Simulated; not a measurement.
# BeS: from ε₂ to the dielectric constant ε∞

BeS, cubic, space group F4̄3m (No. 216), a = 4.850 Å. The program computed the response with PBEsol, from independent transitions between the bands, on a mesh of 8 × 8 × 8 k-points, with Gaussian lines of 0.17 eV full width.

By the Kramers–Kronig relation, ε₂ at all energies fixes ε₁ at zero, which with the ions held still is ε∞.

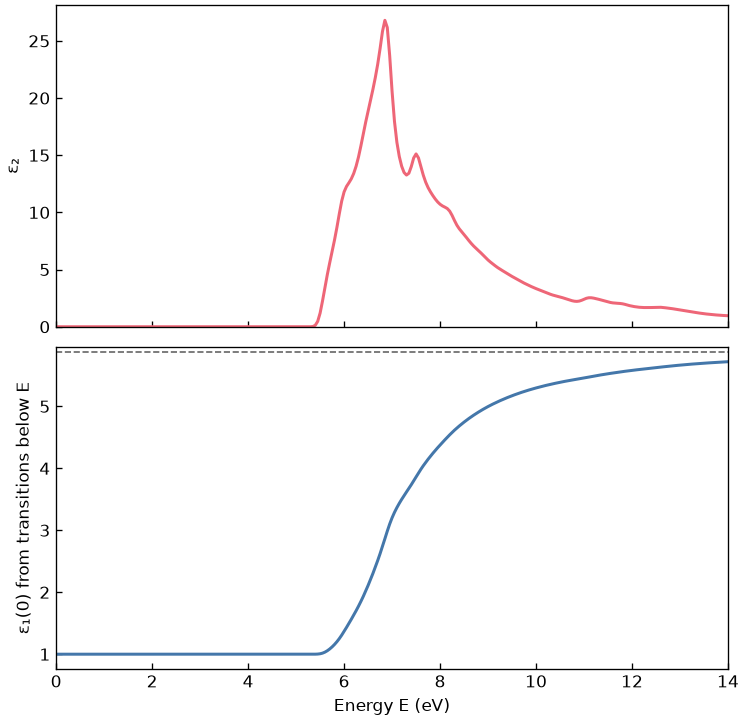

The lower curve adds up the transitions by ε₁(0) = 1 + (2/π) ∫ ε₂(E)/E dE, from zero to the energy on the axis. The dashed line marks where the run's own curve of ε₁ starts, 5.88. Half of what exceeds 1 is reached at 7.2 eV; transitions above 10 eV add 0.58. The integral ends at 5.72, so a small part comes from transitions beyond the plot. Weighted with E instead of 1/E, the same integral counts electrons: up to 14 eV it comes to 5.9 electrons for each BeS.

Local fields, left out here, as a rule lower ε∞. Excitons are missing, so measured absorption is stronger near its onset. PBEsol as a rule gives too small a gap, and with it too large a dielectric constant.

Cost of the run (SCF and optical response, PBEsol, BeS, 2 atoms, k-mesh 9×9×9, cutoff 420 eV, dense mesh 8×8×8): 4.3 s of wall time on 4 threads of Intel Xeon at 2.50GHz (Skylake/Cascade Lake), shared host.
